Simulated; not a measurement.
# Ga₂AsP: anisotropic transport of electrons

Ga₂AsP (space group R3m, No. 160); a = 3.922 Å and c = 19.226 Å. The plot compares the c axis with directions perpendicular to it, at 300 K. Bands from the unnamed code (PBEsol, 18 × 18 × 18 k-points) were interpolated to a fine mesh. Transport follows from them with one relaxation time τ for all states and with bands that stay as they are when carriers are added. The cell was relaxed with the same functional.

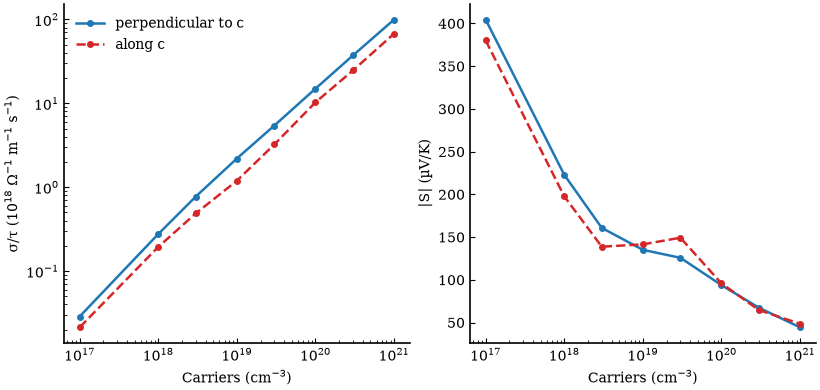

At 10²⁰ electrons per cm³ σ/τ is 1.5 times as large perpendicular to c as along it, while |S| differs by 2 µV/K (94 perpendicular to c, 96 along it). The ratio is that of σ/τ; a relaxation time that depends on direction would change it. Spin–orbit coupling is left out. The structure is taken as given: this run doesn't tell whether it is the form that the compound takes at room conditions.

Unless a measurement is named, the values are calculated.

Measured cost of this study's runs, whether or not they are used above (unnamed code, PBEsol, Ga2AsP, 4 atoms, cutoff 420 eV), all on 2 threads of Intel Xeon Platinum 8488C (Sapphire Rapids), shared host:

| run | k-mesh | dense mesh | runs | wall time |
| --- | --- | --- | --- | --- |
| SCF | 6×6×6 | – | 1 | 3.7 s |
| cell relaxation | 9×9×9 | – | 2 | 21 to 29 s each |
| SCF, dense-mesh levels and bands, from a saved state | 9×9×9 | 18×18×18 | 1 | 38 s |
| SCF and states at listed k-points, from a saved state | 9×9×9 | – | 1 | 16 s |
